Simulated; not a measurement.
## FeGe₂: geometry relaxation (part 1 of 2)

FeGe₂ (I4/mcm, 6 atoms in the cell), computed with DFT PBE, scalar-relativistic, plane waves, PAW, spin-polarised.

The structure derives from a Materials Project entry. Figures and captions count atoms from 1; the log counts them from 0 in places.

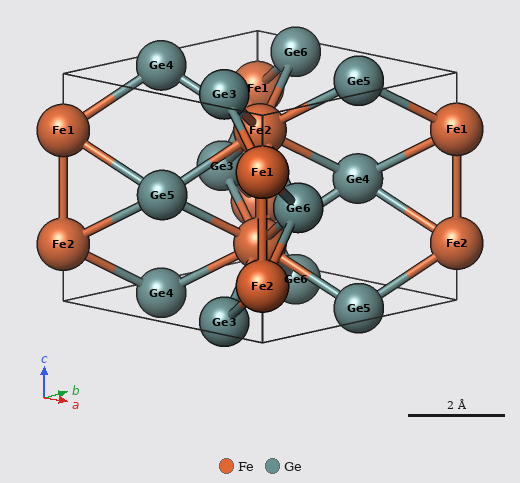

**Figure 1.** The starting structure (ball-and-stick view of the cell 2 times as large as that of the calculation, set on its symmetry axes, seen at an oblique angle; atoms are numbered from 1 in the order of the input).

## Input file
```yaml
crystal:
  lattice:
    - [-2.9112183551, 2.9112183551, 2.4371780264]
    - [2.9112183551, -2.9112183551, 2.4371780264]
    - [2.9112183551, 2.9112183551, -2.4371780264]
  atoms:
    - { symbol: Fe, position: [0.75, 0.75, 0.0], spin: 1.41 }
    - { symbol: Fe, position: [0.25, 0.25, 0.0], spin: 1.41 }
    - { symbol: Ge, position: [0.156054075, 0.656054075, 0.81210815] }
    - { symbol: Ge, position: [0.343945925, 0.156054075, 0.5] }
    - { symbol: Ge, position: [0.656054075, 0.843945925, 0.5] }
    - { symbol: Ge, position: [0.843945925, 0.343945925, 0.18789185] }
basis:
  ecutwfc: 420
  ecutrho_ratio: 4
kpoints:
  mp_grid: { grid: [10, 10, 10] }
hamiltonian:
  xc: pbe
scf:
  occupations: { method: gaussian, width: 0.05 }
output:
  forces: true
  stress: true
  eigenvalues: true
  populations: true
magnetization:
  spin_polarized: true
relax:
  f_tol: 0.01
  max_steps: 40
  cell: { stress_tol: 0.1, fix: [volume] }
```

Machine: 4 threads of Arm Neoverse V1, 24 GiB of memory available, shared host.

Run as:
```bash
dft run input.yaml --threads 4 --pin off --max-ram 10240MiB --backend cpu --events-out ev --progress --plain --runs-dir out
```

## Log
```
Engine: dft, aarch64-unknown-linux-gnu
Pseudopotentials: kind: paw
Pseudopotential: Fe, paw, valence charge 16, recommended cutoff 420 eV (normal), Fe.paw
Pseudopotential: Ge, paw, valence charge 14, recommended cutoff 420 eV (normal), Ge.paw
Functional definition: PBE
  parameter kappa = 0.804
  parameter beta = 0.06672455060314922
  exchange = pbe_x(kappa = kappa, mu = beta*pi^2/3)
  correlation = pbe_c(beta = beta)
Crystal: 6 atoms, lattice volume = 82.622 Å³
Basis set: ecut = 420 eV, 1569 PW (Γ), exchange–correlation on 64×64×64 points (8 copies of the dense FFT grid, shifted against one another)
Bands: 55, of which v1, the nominal top of the filled ones, is band 44 counted from 1 (43 counted from 0)
Symmetry: 16 space group operations
Space group: I4/mcm (ITA 140), of the structure as read, at distance tolerance 4.4e-5 Å
Magnetic group: BNS 140.541 (UNI 1201), of the structure as read, at distance tolerance 4.4e-5 Å
k-points: 102 of 1000
Non-local potential: Fe, projectors of the file, l = 0: 3, l = 1: 2, l = 2: 3, l = 3: 1
Non-local potential: Ge, projectors of the file, l = 0: 2, l = 1: 2, l = 2: 3, l = 3: 1
PAW form: soft (Blöchl's): semilocal exchange-correlation on the pseudo side does not see the compensation charge
PAW one-centre angular grid: Fe, 590 points (default); XC on 64 Gauss nodes
PAW one-centre angular grid: Ge, 590 points (default); XC on 64 Gauss nodes
Initial density: superposition of atomic densities (chi_scale 0.1, normalization cell)
Starting moments: Σ|m| = 2.82 μB on 2 of 6 sites
Initial wavefunctions: pseudopotential atomic-orbital guess
Functional: x = pbe(κ = 0.804, μ = 0.2195149727645171), c = pbe(β = 0.06672455060314922)
iter 1 solved again at ethr=2.13e-3 eV; its pass at ethr=3.10e-3 eV (dr2=1.87e0 eV) is discarded
SCF iter   1: F=—  HF=-26139.083420 eV  |F-HF|=—  |Δ(HF+E_count)|=         —  Δρ=3.62e-2 (↑2.40e-2 ↓3.62e-2)  dr2=1.88e0  dr2_m=1.53e-1  M=2.459 μB ∫|m|=2.953 μB  β_m=0.30  ethr=2.13e-3  ⟨swp⟩=1.6  Hψ=48413  notcnv=0
Mixer restart at iter 1: flushing history
preconditioner: auto → Kerker (q_TF=auto, 2.757 Å⁻¹)  [metal: Δε(μ)=0.001 eV  Ē_g=18.770 eV  σ=0.050 eV  W_gap=0.01  n_scr=34 (ndim 8)  ℏωp=34.7 eV  f_vac=0.000  D(μ)=2.53/eV (n_scr^D=16)]
spin=Collinear: Kerker preconditioning applied to the charge; magnetization (m = ρ↑ − ρ↓) channel mixes plain (no charge-response kernel on spin).
SCF iter   2: F=—  HF=-26139.172849 eV  |F-HF|=—  |Δ(HF+E_count)|=   8.94e-2  Δρ=2.21e-2 (↑1.76e-2 ↓2.21e-2)  dr2=1.73e0  dr2_m=8.68e-2  M=2.415 μB ∫|m|=2.954 μB  β_m=0.45  ethr=2.13e-3  ⟨swp⟩=2.0  Hψ=13422  notcnv=0
SCF iter   3: F=—  HF=-26140.443364 eV  |F-HF|=—  |Δ(HF+E_count)|=    1.27e0  Δρ=1.72e-2 (↑1.51e-2 ↓1.72e-2)  dr2=1.72e0  dr2_m=2.94e-2  M=2.375 μB ∫|m|=2.913 μB  β_m=0.70  ethr=1.97e-3  ⟨swp⟩=2.0  Hψ=13767  notcnv=0  defer=207
SCF iter   4: F=—  HF=-26141.260967 eV  |F-HF|=—  |Δ(HF+E_count)|=   8.18e-1  Δρ=9.39e-3 (↑5.83e-3 ↓9.39e-3)  dr2=4.83e-1  dr2_m=3.73e-3  M=2.229 μB ∫|m|=2.786 μB  β_m=0.78  ethr=1.96e-3  ⟨swp⟩=2.4  Hψ=16437  notcnv=0  defer=867
SCF iter   5: F=—  HF=-26141.083688 eV  |F-HF|=—  |Δ(HF+E_count)|=   1.77e-1  Δρ=1.31e-2 (↑1.31e-2 ↓1.13e-2)  dr2=4.40e-1  dr2_m=8.20e-4  M=2.183 μB ∫|m|=2.718 μB  β_m=0.89  ethr=5.49e-4  ⟨swp⟩=2.9  Hψ=17501  notcnv=0  defer=810
SCF iter   6: F=—  HF=-26141.205174 eV  |F-HF|=—  |Δ(HF+E_count)|=   1.21e-1  Δρ=9.34e-3 (↑9.34e-3 ↓8.86e-3)  dr2=2.54e-1  dr2_m=1.18e-4  M=2.202 μB ∫|m|=2.741 μB  β_m=0.79  ethr=5.00e-4  ⟨swp⟩=2.5  Hψ=16853  notcnv=0  defer=821
SCF iter   7: F=—  HF=-26141.197151 eV  |F-HF|=—  |Δ(HF+E_count)|=         —  Δρ=2.88e-3 (↑2.14e-3 ↓2.88e-3)  dr2=2.15e-2  dr2_m=1.22e-4  M=2.224 μB ∫|m|=2.776 μB  β_m=0.79  ethr=2.88e-4  ⟨swp⟩=2.0  Hψ=14590  notcnv=0  defer=825
Mixer restart at iter 7: flushing history
SCF iter   8: F=—  HF=-26141.201910 eV  |F-HF|=—  |Δ(HF+E_count)|=   4.76e-3  Δρ=3.47e-3 (↑3.47e-3 ↓1.94e-3)  dr2=1.24e-2  dr2_m=4.93e-4  M=2.236 μB ∫|m|=2.793 μB  β_m=0.60  ethr=2.44e-5  ⟨swp⟩=2.0  Hψ=22572  notcnv=0  defer=838
SCF iter   9: F=—  HF=-26141.198015 eV  |F-HF|=—  |Δ(HF+E_count)|=   3.90e-3  Δρ=5.91e-4 (↑5.91e-4 ↓4.34e-4)  dr2=5.19e-4  dr2_m=9.51e-5  M=2.234 μB ∫|m|=2.790 μB  β_m=0.80  ethr=1.41e-5  ⟨swp⟩=2.0  Hψ=21303  notcnv=0  defer=838
SCF iter  10: F=—  HF=-26141.197894 eV  |F-HF|=—  |Δ(HF+E_count)|=   1.21e-4  Δρ=4.82e-4 (↑4.82e-4 ↓4.47e-4)  dr2=4.41e-4  dr2_m=4.11e-7  M=2.234 μB ∫|m|=2.791 μB  β_m=0.67  ethr=5.90e-7  ⟨swp⟩=2.0  Hψ=18655  notcnv=0  defer=838
SCF iter  11: F=—  HF=-26141.197814 eV  |F-HF|=—  |Δ(HF+E_count)|=   7.97e-5  Δρ=2.53e-4 (↑1.93e-4 ↓2.53e-4)  dr2=1.18e-4  dr2_m=9.13e-7  M=2.234 μB ∫|m|=2.790 μB  β_m=0.84  ethr=5.01e-7  ⟨swp⟩=2.0  Hψ=18625  notcnv=0  defer=838
SCF iter  12: F=—  HF=-26141.197836 eV  |F-HF|=—  |Δ(HF+E_count)|=   2.16e-5  Δρ=4.07e-5 (↑4.07e-5 ↓3.50e-5)  dr2=6.71e-6  dr2_m=1.47e-8  M=2.232 μB ∫|m|=2.788 μB  β_m=0.92  ethr=1.34e-7  ⟨swp⟩=2.0  Hψ=16550  notcnv=0  defer=837
SCF iter  13: F=—  HF=-26141.197833 eV  |F-HF|=—  |Δ(HF+E_count)|=   2.49e-6  Δρ=1.12e-5 (↑7.29e-6 ↓1.12e-5)  dr2=5.31e-8  dr2_m=5.39e-8  M=2.232 μB ∫|m|=2.788 μB  β_m=0.96  ethr=7.63e-9  ⟨swp⟩=2.0  Hψ=13461  notcnv=0  defer=837
SCF iter  14: F=—  HF=-26141.197833 eV  |F-HF|=—  |Δ(HF+E_count)|=   4.14e-8  Δρ=6.95e-6 (↑2.71e-6 ↓6.95e-6)  dr2=8.25e-8  dr2_m=3.67e-9  M=2.232 μB ∫|m|=2.788 μB  β_m=0.98  ethr=6.04e-11  ⟨swp⟩=2.0  Hψ=13309  notcnv=0  defer=837
SCF iter  15: F=-26141.197833 eV  HF=-26141.197833 eV  |F-HF|=1.47e-9  |Δ(HF+E_count)|=   5.90e-9  Δρ=8.78e-7 (↑5.30e-7 ↓8.78e-7)  dr2=1.69e-9  dr2_m=3.21e-11  M=2.232 μB ∫|m|=2.788 μB  ethr=6.04e-11  ⟨swp⟩=7.4  Hψ=42578  notcnv=0
SCF 1 converged in 15 iterations: F = -26141.197833 eV  dr2 = 1.69e-9
  greatest PAW one-centre occupation: 1.001 electrons in one spin orbital (limit 2), on the Fe atom at site 1 (counted from 0), in its partial waves of l = 1
relax step   1: F+E_penalty+E_count = -26141.19783327 eV  Δ(F+E_penalty+E_count) = +0.000e0 eV  max|allowed force component| = 6.825e-3 eV/Å  Δτ_max = 0.0000 Å  P = +6.021 GPa  Ω = 82.622 Å³  fix = [volume]  reactions: volume +6.021 GPa  (15 SCF iters, dr2 threshold 1.00e-7 eV, accepted)
Initial density: handed on by an earlier stage of this run
Starting moments: Σ|m| = 2.82 μB on 2 of 6 sites; this step starts from the density that it was given
Initial wavefunctions: those handed on with the density
iter 1 solved again at ethr=4.23e-9 eV; its pass at ethr=3.10e-3 eV (dr2=3.72e-6 eV) is discarded
SCF iter   1: F=—  HF=-26141.197937 eV  |F-HF|=—  |Δ(HF+E_count)|=         —  Δρ=1.52e-4 (↑1.52e-4 ↓1.48e-4)  dr2=5.96e-6  dr2_m=1.48e-5  M=2.227 μB ∫|m|=2.785 μB  β_m=0.65  ethr=4.23e-9  ⟨swp⟩=3.0  Hψ=47253  notcnv=0
preconditioner: auto → Kerker (q_TF=auto, 2.576 Å⁻¹)  [metal: Δε(μ)=0.002 eV  Ē_g=19.273 eV  σ=0.050 eV  W_gap=0.02  n_scr=18 (ndim 8)  ℏωp=34.7 eV  f_vac=0.000  D(μ)=2.72/eV (n_scr^D=16)]
spin=Collinear: Kerker preconditioning applied to the charge; magnetization (m = ρ↑ − ρ↓) channel mixes plain (no charge-response kernel on spin).
SCF iter   2: F=—  HF=-26141.197938 eV  |F-HF|=—  |Δ(HF+E_count)|=   8.10e-7  Δρ=7.84e-5 (↑7.84e-5 ↓6.89e-5)  dr2=1.92e-6  dr2_m=3.55e-6  M=2.227 μB ∫|m|=2.784 μB  β_m=0.65  ethr=4.23e-9  ⟨swp⟩=2.1  Hψ=13957  notcnv=0
SCF iter   3: F=—  HF=-26141.197938 eV  |F-HF|=—  |Δ(HF+E_count)|=   8.15e-8  Δρ=6.66e-6 (↑5.58e-6 ↓6.66e-6)  dr2=1.27e-7  dr2_m=5.26e-9  M=2.226 μB ∫|m|=2.784 μB  β_m=0.72  ethr=2.18e-9  ⟨swp⟩=2.0  Hψ=19710  notcnv=0
SCF iter   4: F=-26141.197937 eV  HF=-26141.197938 eV  |F-HF|=1.24e-7  |Δ(HF+E_count)|=   4.25e-9  Δρ=5.38e-6 (↑5.12e-6 ↓5.38e-6)  dr2=1.27e-7  dr2_m=3.58e-10  M=2.226 μB ∫|m|=2.784 μB  ethr=1.44e-10  ⟨swp⟩=2.0  Hψ=37371  notcnv=0
SCF 2 converged in 4 iterations: F = -26141.197937 eV  dr2 = 1.27e-7
relax step   2: F+E_penalty+E_count = -26141.19793749 eV  Δ(F+E_penalty+E_count) = -1.042e-4 eV  max|allowed force component| = 1.793e-3 eV/Å  Δτ_max = 0.0005 Å  P = +6.004 GPa  Ω = 82.622 Å³  energy of the carried Pulay correction = -2.886e-6 eV  fix = [volume]  reactions: volume +6.004 GPa  (4 SCF iters, dr2 threshold 1.31e-7 eV, accepted)
Initial wavefunctions: pseudopotential atomic-orbital guess (no wavefunctions were taken with the density)
iter 1 solved again at ethr=1.87e-8 eV; its pass at ethr=3.10e-3 eV (dr2=1.65e-5 eV) is discarded
SCF iter   1: F=—  HF=-26141.197940 eV  |F-HF|=—  |Δ(HF+E_count)|=         —  Δρ=3.26e-6 (↑3.26e-6 ↓2.75e-6)  dr2=5.13e-8  dr2_m=5.18e-10  M=2.226 μB ∫|m|=2.784 μB  β_m=0.65  ethr=1.87e-8  ⟨swp⟩=3.2  Hψ=67916  notcnv=0
preconditioner: auto → Kerker (q_TF=auto, 2.576 Å⁻¹)  [metal: Δε(μ)=0.002 eV  Ē_g=19.273 eV  σ=0.050 eV  W_gap=0.02  n_scr=18 (ndim 8)  ℏωp=34.7 eV  f_vac=0.000  D(μ)=2.73/eV (n_scr^D=16)]
spin=Collinear: Kerker preconditioning applied to the charge; magnetization (m = ρ↑ − ρ↓) channel mixes plain (no charge-response kernel on spin).
SCF iter   2: F=—  HF=-26141.197940 eV  |F-HF|=—  |Δ(HF+E_count)|=   5.55e-8  Δρ=2.15e-6 (↑2.15e-6 ↓2.02e-6)  dr2=1.09e-8  dr2_m=8.04e-11  M=2.226 μB ∫|m|=2.784 μB  β_m=0.48  ethr=5.83e-11  ⟨swp⟩=2.6  Hψ=20454  notcnv=0
SCF iter   3: F=—  HF=-26141.197940 eV  |F-HF|=—  |Δ(HF+E_count)|=  1.53e-10  Δρ=1.16e-6 (↑8.77e-7 ↓1.16e-6)  dr2=4.34e-9  dr2_m=1.10e-10  M=2.226 μB ∫|m|=2.784 μB  β_m=0.63  ethr=1.24e-11  ⟨swp⟩=2.0  Hψ=19585  notcnv=0
SCF iter   4: F=—  HF=-26141.197940 eV  |F-HF|=—  |Δ(HF+E_count)|=   1.94e-9  Δρ=1.11e-6 (↑3.04e-7 ↓1.11e-6)  dr2=1.43e-9  dr2_m=1.53e-10  M=2.226 μB ∫|m|=2.784 μB  β_m=0.81  ethr=4.94e-12  ⟨swp⟩=2.0  Hψ=14333  notcnv=0
SCF iter   5: F=—  HF=-26141.197940 eV  |F-HF|=—  |Δ(HF+E_count)|=   2.48e-9  Δρ=6.98e-7 (↑6.98e-7 ↓5.35e-7)  dr2=2.50e-10  dr2_m=2.21e-10  M=2.226 μB ∫|m|=2.784 μB  β_m=0.75  ethr=1.63e-12  ⟨swp⟩=2.0  Hψ=20228  notcnv=0
SCF iter   6: F=—  HF=-26141.197940 eV  |F-HF|=—  |Δ(HF+E_count)|=  5.46e-11  Δρ=4.92e-7 (↑4.92e-7 ↓1.65e-7)  dr2=1.15e-10  dr2_m=4.82e-11  M=2.226 μB ∫|m|=2.784 μB  β_m=0.88  ethr=1.00e-12  ⟨swp⟩=2.0  Hψ=18583  notcnv=0
SCF iter   7: F=-26141.197940 eV  HF=-26141.197940 eV  |F-HF|=1.27e-10  |Δ(HF+E_count)|=  1.82e-11  Δρ=2.25e-7 (↑1.38e-7 ↓2.25e-7)  dr2=1.29e-10  dr2_m=1.71e-12  M=2.226 μB ∫|m|=2.784 μB  ethr=1.00e-12  ⟨swp⟩=2.8  Hψ=33497  notcnv=0
SCF 3 converged in 7 iterations: F = -26141.197940 eV  dr2 = 1.29e-10
relax step   3: F+E_penalty+E_count = -26141.19793979 eV  Δ(F+E_penalty+E_count) = -2.307e-6 eV  max|allowed force component| = 1.750e-3 eV/Å  Δτ_max = 0.0000 Å  P = +6.004 GPa  Ω = 82.622 Å³  fix = [volume]  reactions: volume +6.004 GPa  stress off target by 3.94e-2 GPa on what of the cell is left free  SCF on the basis re-selected at this cell (its energy is not comparable with the rows above)  (7 SCF iters)
```

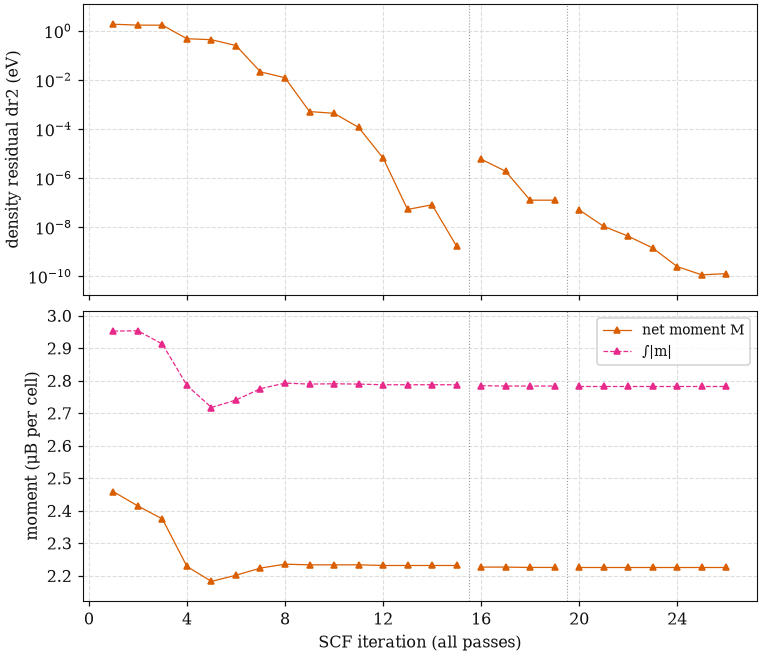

**Figure 2.** Convergence of the self-consistent field: density residual dr2 and magnetic moment against the SCF iteration. The dotted lines part the SCF passes of the relaxation: geometry steps, rejected trials and re-solves on a re-selected basis. The passes take 15, 4 and 7 iterations. The net moment goes from 2.5 to 2.2 μB per cell.

Run time: the PBE fixed-volume relaxation behind this (6 atoms in its input) took 65 s on 4 threads of Arm Neoverse V1. The machine was shared, and the program was a development build.
